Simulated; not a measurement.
# Electron bands of SnO₂

SnO₂ in the tetragonal space group I4₁/amd, with a = 4.011 Å and c = 10.244 Å. These bands were calculated with the r²SCAN functional (a plane-wave cutoff of 600 eV and 8 × 8 × 8 k-points). Dots are the computed points. Zero is the top of the valence band.

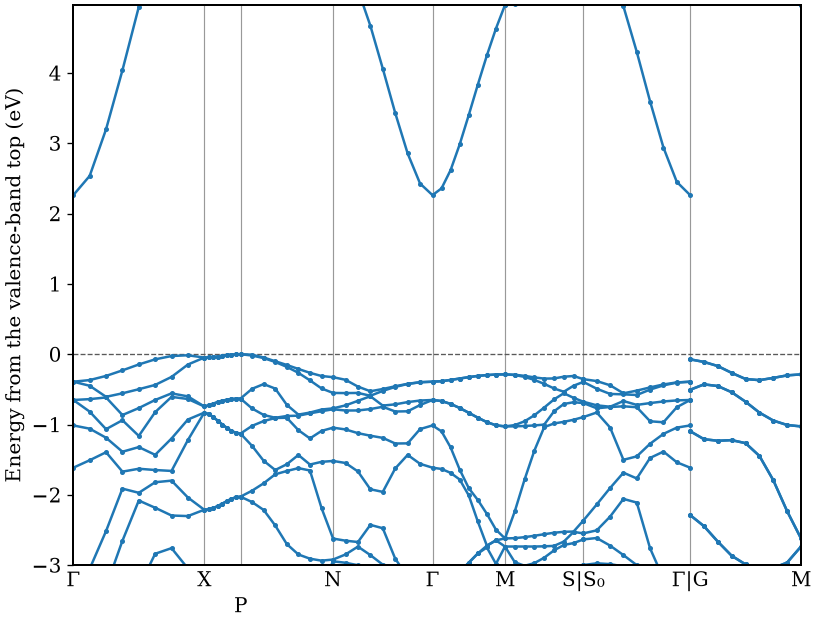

## Read from the plot

1. Where on the path does the valence band peak?
2. Where is the bottom of the conduction band?
3. Is the gap on this path direct, and how large is it?

## Answers

1. At P. Another maximum, between X and Γ (about 12 % of the way from X), lies only 15 meV lower.
2. At Γ.
3. Indirect, 2.26 eV; the smallest vertical gap is 2.65 eV.

Spin–orbit coupling is left out; with Sn in the crystal it would split and shift some of these bands, gaps included. This is not the usual form of SnO₂, which has the space group P4₂/mnm.

Measured cost: 21 s on 4 threads of Arm Neoverse V1, shared host (SCF, dense-mesh levels and bands, from a saved state, r2SCAN, SnO2, 6 atoms, k-mesh 8×8×8, cutoff 600 eV, dense mesh 12×12×12). The earlier runs whose files it reads are not counted.
